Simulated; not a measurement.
# Cost against accuracy in the optics of NiSe2 (model structure), part 2 of 2

Settings are changed, step by step, from a base run on NiSe2 (model structure). The structure is a model built here, which may or may not match a known phase.

DFT, PBE, plane-wave PAW, default files, scalar-relativistic, independent-particle optical response without local fields.

So far. Step 4 (Open boundary along the normal): The strongest peak goes from 8.55 to 8.57 eV, at 3.0 times the base run's time. Step 5 (Line width, 0.03 eV): The strongest peak stays at 8.55 eV, at 1.4 times the base run's time.

## 7. Biaxial strain, x +6.0 %, y +6.0 % (continued)

The absorbance of the free sheet has structure finer than the step of the table below, so its rows give means over 1 eV, whole bins alone (the curve runs from 0.3 to 20 eV). Peaks (eV: height): base run 0.8: 10.0, 2.2: 12.0, 5.2: 11.9, 7.2: 11.5, 8.6: 15.5, 10.2: 10.4, 11.1: 11.4; biaxial strain, x +6.0 %, y +6.0 % 0.5: 8.63, 1.9: 12.0, 3.1: 11.5, 4.8: 10.4, 6.8: 13.0, 7.3: 12.8, 9.3: 12.6.

The runs together. Absorbance of the free sheet against photon energy; means over each step:

| photon energy (eV) | base run (%) | biaxial strain, x +6.0 %, y +6.0 % (%) |
| --- | --- | --- |
| 1 | 4.50 | 4.45 |
| 2 | 8.47 | 7.14 |
| 3 | 4.49 | 5.73 |
| 4 | 6.65 | 3.11 |
| 5 | 5.77 | 5.43 |
| 6 | 7.67 | 5.29 |
| 7 | 7.98 | 11.6 |
| 8 | 9.86 | 10.1 |
| 9 | 13.0 | 9.39 |
| 10 | 9.43 | 9.89 |
| 11 | 9.16 | 7.09 |
| 12 | 7.20 | 6.24 |
| 13 | 7.13 | 7.16 |
| 14 | 6.15 | 4.83 |
| 15 | 4.53 | 3.75 |
| 16 | 3.91 | 3.04 |
| 17 | 3.11 | 2.38 |
| 18 | 2.40 | 2.19 |
| 19 | 2.34 | 1.95 |

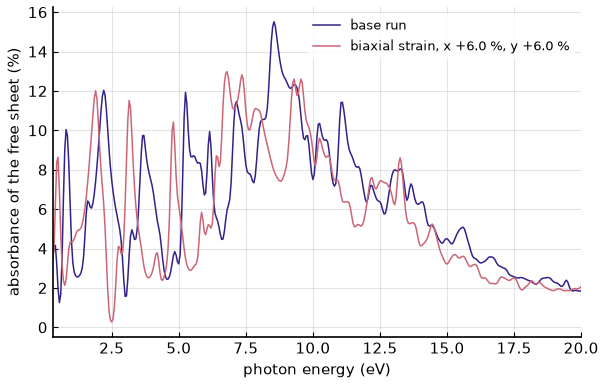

Absorbance of the free sheet, plotted against photon energy.

The strongest peak, at 8.55 eV before, now lies at 6.79 eV, at about the same cost.

## 8. Coarser mesh, 18×18×1

A change of the response mesh tests the sum over the zone.

The input, input.yaml:

```yaml
crystal:
  lattice:
    - [3.5188097877, 5.3e-09, 0.0]
    - [5.278214677, 3.0473786753, 0.0]
    - [0.0, 0.0, 17.6]
  atoms:
    - { symbol: Se, position: [0.0, 0.3333333333, 0.5739444732] }
    - { symbol: Se, position: [0.0, 0.3333333333, 0.4260555268] }
    - { symbol: Ni, position: [0.0, 0.0, 0.5] }
kpoints:
  mp_grid: { grid: [20, 20, 1] }
scf:
  occupations: { method: fermi_dirac, width: 0.05 }
hamiltonian:
  xc: pbe
  pseudopotentials: { kind: paw }
output:
  optics:
    e_range: [0, 20]
    de: 0.05
    sigma: 0.1
    drude_damping: 0.03
    nscf_kmesh: { grid: [18, 18, 1] }
    bands: { spectra_wanted_up_to: 20 }
```

Run with:

```bash
dft run input.yaml --threads 4 --pin off --max-ram 8192MiB --backend cpu --events-out ev --progress --plain --runs-dir out
```

Numbers of over 12 decimals in the logs are rounded to 6 here.

Log:

```text
[...]
Crystal: 3 atoms, lattice volume = 188.727 Å³
Basis set: ecut = 420 eV, 3665 PW (Γ)
Bands: 30, of which v1, the nominal top of the filled ones, is band 25 counted from 1 (24 counted from 0)
[...]
k-points: 44 of 400 (time reversal used)
[...]
SCF 1 converged in 11 iterations: F = -16778.128564 eV  dr2 = 8.35e-12
[...]
SCF converged after 11 iterations
Free energy (F): -16778.128564 eV
[...]
Fermi energy:    0.412172 eV
[...]
(head of the table of spectra)
# intraband_term = drude
# n_periodic_directions = 2
[...]
# eps1_interband_at_0_completed(xx yy zz) = 12.675506 12.675506 4.377572
# k_sum = mesh_cells
# eps2_relative_error = 0.0019
# drude_weight_relative_error = 0.0052
# eps1_interband_at_0_relative_error = 0.0037
# f_sum_interband_n_eff(xx yy zz) = 17.224837 17.224837 18.093954
# f_sum_interband_n_eff_momentum_only(xx yy zz) = 14.882017 14.882017 15.586732
# fermi_ev = 0.411648
# fermi_mp_grid = 18 18 1
# fermi_mp_shift = 0 0 0
# occupation_method = fermi_dirac
# smearing_width_ev = 5e-2
# drude_damping_ev = 3e-2
[...]
# drude_plasma_energy_ev(xx yy zz) = 2.310330 2.310330 0.000000
# f_sum_intraband_n_eff(xx yy zz) = 0.730581 0.730581 0.000000
# f_sum_n_eff(xx yy zz) = 17.955418 17.955418 18.093954 of n_electrons = 50.000000
```

Run time: 26 s. Hardware: 4 threads of AMD EPYC 9R45, shared host; peak memory 1.5 GiB.

Numbers from this step:

| Item | Value |
| --- | --- |
| strongest absorbance peak | 8.551 eV |
| peak absorbance | 15.51 % |
| bands summed | 97 |
| spectra valid up to | 28.35 eV |
| program's estimate of the k-sum error in Im epsilon | 0.19 % |
| electrons in the f-sum | 17.96 |

The absorbance of the free sheet has structure finer than the step of the table below, so its rows give means over 1 eV, whole bins alone (the curve runs from 0.3 to 20 eV). Peaks (eV: height): base run 0.8: 10.0, 2.2: 12.0, 5.2: 11.9, 7.2: 11.5, 8.6: 15.5, 10.2: 10.4, 11.1: 11.4; coarser mesh, 18×18×1 0.8: 10.0, 2.2: 12.0, 5.2: 11.9, 7.2: 11.5, 8.6: 15.5, 10.2: 10.4, 11.1: 11.4.

The runs together. The absorbance of the free sheet by photon energy; means over each step:

| photon energy (eV) | base run (%) | coarser mesh, 18×18×1 (%) |
| --- | --- | --- |
| 1 | 4.50 | 4.49 |
| 2 | 8.47 | 8.47 |
| 3 | 4.49 | 4.49 |
| 4 | 6.65 | 6.64 |
| 5 | 5.77 | 5.77 |
| 6 | 7.67 | 7.67 |
| 7 | 7.98 | 7.98 |
| 8 | 9.86 | 9.86 |
| 9 | 13.0 | 13.0 |
| 10 | 9.43 | 9.43 |
| 11 | 9.16 | 9.16 |
| 12 | 7.20 | 7.20 |
| 13 | 7.13 | 7.13 |
| 14 | 6.15 | 6.15 |
| 15 | 4.53 | 4.53 |
| 16 | 3.91 | 3.91 |
| 17 | 3.11 | 3.11 |
| 18 | 2.40 | 2.39 |
| 19 | 2.34 | 2.34 |

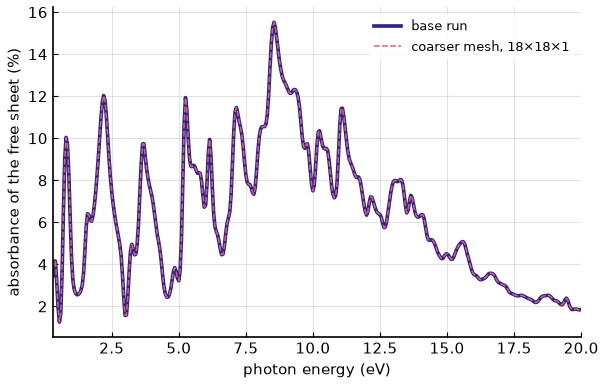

Absorbance of the free sheet against photon energy.

The strongest peak stays at 8.55 eV, in 52 % of the base run's time.

## 9. The ladder

Missteps, static runs and runs along another axis are left out of this table.

Times are for 4 threads of AMD EPYC 9R45, shared host. The series side by side:

| no. | run | strongest absorbance peak (eV) | time | memory (GiB) |
| --- | --- | --- | --- | --- |
| 1 | spectrum | 8.551 | 49 s | 2.7 |
| 2 | open boundary along the normal | 8.573 | 2.4 min | 4.1 |
| 3 | line width, 0.03 eV | 8.551 | 67 s | 2.9 |
| 4 | biaxial strain, x +6.0 %, y +6.0 % | 6.785 | 57 s | 2.6 |
| 5 | coarser mesh, 18×18×1 | 8.551 | 26 s | 1.5 |

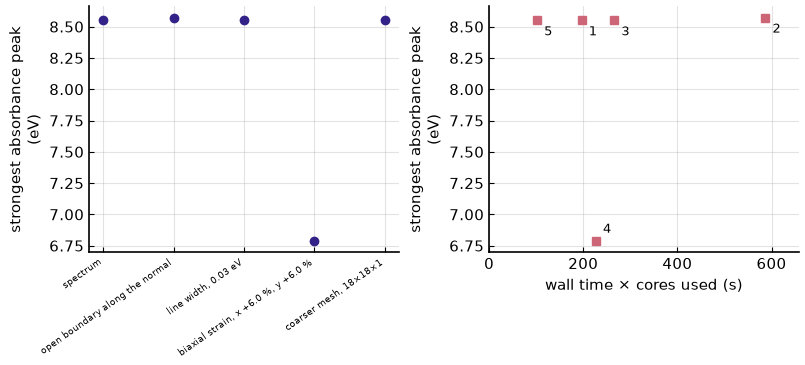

The series as plots; the last panel sets the first result against cost, with the runs numbered as in the table.

## 10. Outcome

```yaml
strongest_absorbance_peak: 8.55 eV
peak_absorbance: 15.5 %
```

In words: In the base run the highest peak of the absorbance, the carriers’ rise at the lowest energies apart, is 15.5 % of normally incident light, at 8.55 eV (E ∥ x, up to 20 eV). The carriers' damping of 0.03 eV is typed, not computed; it shapes the response at the lowest energies. The run has no spin polarisation. A start with parallel moments lost them; other magnetic orders weren't tried. In the base run the cell is 17.6 Å high, and the in-plane polarisability is (ε − 1) times that height over 4π; a run in another cell uses its own height. The Fermi-Dirac width of 0.05 eV acts as an electron temperature of 580 K in the carriers' term.

[Logs are printed without paths, hosts, clocks, repeated set-up lines and the standing remarks that a program may print on its own settings, such as how far it seeks lower states.]

[Hosts, paths, dates, database ids (printed as entryN), source tags and the programs' standing remarks are cut or masked in the printed files.]
